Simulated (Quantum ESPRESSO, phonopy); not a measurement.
## AlN: optical frequency at Gamma without the LO-TO term, mode 6 against V/V0, fitted and tested on a withheld row

The database entry behind the starting cell differs from later determinations by our own check (inner coordinate u about 0.002 short), so it need not match the best structure at ambient conditions.

System: AlN, 2 Al and 2 N in the cell, space group P6_3mc. Cell as run: a = 3.092, b = 3.092, c = 4.953 Å, angles 90.0, 90.0, 120.0°, 4 atoms. From the study “Grüneisen parameters and expansion of AlN (P6_3mc)”.

Method: DFT LDA, scalar-relativistic, plane waves, GBRV ultrasoft pseudopotentials (Quantum ESPRESSO 7.5). Settings shared by all rows: cutoff 45 Ry. The q-mesh is coarse, and the expansion can converge slowly with it.

The table, with one value held back:

```csv
V/V0,"optical frequency at Gamma without the LO-TO term, mode 6 (cm⁻¹)"
0.97,569.85
0.985,?
1,554.74
1.015,546.94
1.03,538.94
1.05,528.09
```

Q: Choose a law, fit it, and give the withheld optical frequency at Gamma without the LO-TO term, mode 6 (V/V0 = 0.985).

**Law.** A mode with a constant Grüneisen parameter γ obeys ln ω = const − γ ln V, a straight line in u = ln(V/1.015). In symbols, ln ω = c0 + c1 u, with optical frequency at Gamma without the LO-TO term, mode 6 in cm⁻¹.

**Fit.** Least squares on 5 rows: the means are -0.002333 for u and 6.30542 for ln ω; the sums about the means are Sxx = 0.00361546 and Sxy = -0.00346438. So c1 = Sxy/Sxx = -0.95821 and c0 = 6.30542 − c1 × (-0.002333) = 6.30318.

```csv
V/V0,u,ln ω,computed,fit,computed − fit
0.97,-0.045348,6.3454,569.85,570.568,-0.718
1,-0.014889,6.3185,554.74,554.156,0.584
1.015,0,6.3043,546.94,546.306,0.634
1.03,0.01467,6.2896,538.94,538.681,0.259
1.05,0.033902,6.2693,528.09,528.845,-0.755
```

The slope gives γ = −c1 = 0.958: the frequency falls as the cell expands.

**Prediction.** At V/V0 = 0.985, u = -0.030002, the fit gives ln ω = 6.3319, so the law predicts 562.240 cm⁻¹. The computed value is 562.39 cm⁻¹, 0.150 above the prediction (under 0.1 % of it). The row lies between fitted rows, so this is an interpolation.

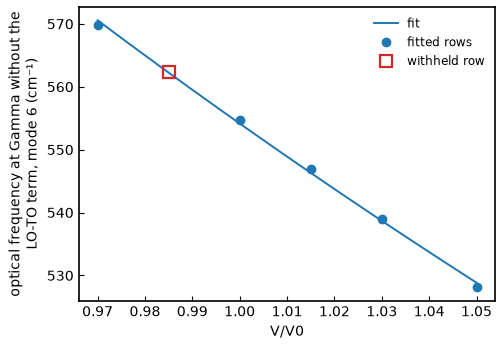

The rows, the fitted law and the withheld row.

Measured cost of this study's runs, whether or not they are used above (LDA, AlN, cutoff 45 Ry), on shared hosts:

| program | run | atoms | k-mesh | supercell | hardware | runs | wall time |
| --- | --- | --- | --- | --- | --- | --- | --- |
| Quantum ESPRESSO's pw.x | SCF | 4 | 6×6×4 | – | 8 MPI ranks of Intel Xeon 6975P-C (Granite Rapids) | 1 | 1.9 s |
| Quantum ESPRESSO's pw.x | cell relaxation | 4 | 9×9×6 | – | 8 MPI ranks of Intel Xeon 6975P-C (Granite Rapids) | 1 | 7.4 s |
| Quantum ESPRESSO's pw.x | SCF | 4 | 10×10×6 | – | 8 MPI ranks of Intel Xeon 6975P-C (Granite Rapids) | 6 | 2.5 to 3.2 s each |
| Quantum ESPRESSO's ph.x | phonons by linear response | 4 | 10×10×6 | – | 8 MPI ranks of Intel Xeon 6975P-C (Granite Rapids) | 6 | 26 to 30 s each |
| Quantum ESPRESSO's pw.x | SCF | 32 in the unit cell | 3×3×2 | 2×2×2 | 2 MPI ranks of Intel Xeon 6975P-C (Granite Rapids) | 7 | 99 s to 1.9 min each |
| Quantum ESPRESSO's pw.x | cell relaxation | 4 | 10×10×6 | – | 8 MPI ranks of Intel Xeon 6975P-C (Granite Rapids) | 5 | 5.8 to 6.6 s each |

Each time is that of one step. Some steps read the files of earlier runs, which need not all be listed here.

[Logs are printed without paths, hosts, clocks, repeated set-up lines and the standing remarks that a program may print on its own settings, such as how far it seeks lower states.]

[Hosts, paths, dates, database ids (printed as entryN), source tags and the programs' standing remarks are cut or masked in the printed files.]

[A step with changed settings may run another functional than the one named; its input shows which.]
